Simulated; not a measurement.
# Migration path: V_S in CaLa₂S₄

An S vacancy in CaLa₂S₄ (I4̄2d), in a supercell of 56 atoms with charge +2. A path for an S atom between two relaxed sites was found by the nudged elastic band method with five images, the highest of which climbs to the saddle (PBEsol). Points are images; the line only guides the eye.

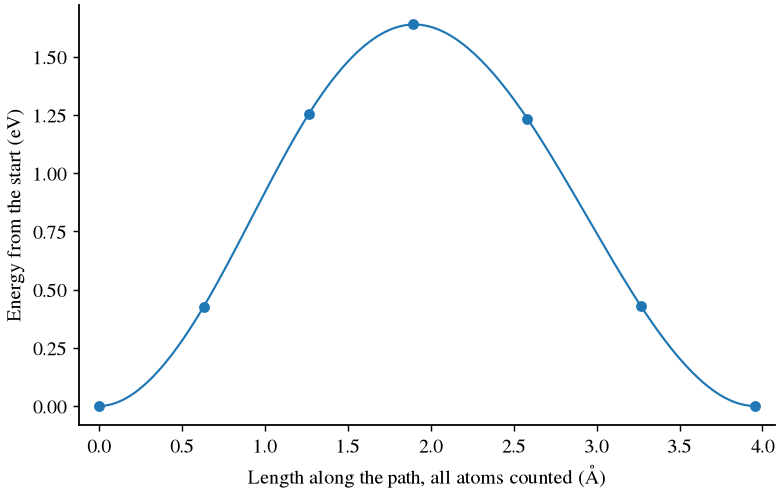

The barrier is 1.64 eV, the same both ways to within 0.01 eV. At the highest image the moving S atom is 2.55 Å from its nearest neighbour, a Ca atom, against 2.92 Å from a La atom at the start. With an assumed attempt frequency of 10¹³ per second, that means about 480 hops per second at 800 K. Charged cells stand in a uniform background. The host's structure is taken as given; whether CaLa₂S₄ has it at room conditions isn't tested.

Values given without a source come from calculations.

The run (nudged elastic band, PBEsol, Ca8La16S31, 55 atoms, charge +2, k-mesh 1×1×1, cutoff 420 eV) took 25 s on 1 × NVIDIA GB200 (shared by up to 2 runs) with 32 threads of Arm Neoverse V2, shared host.
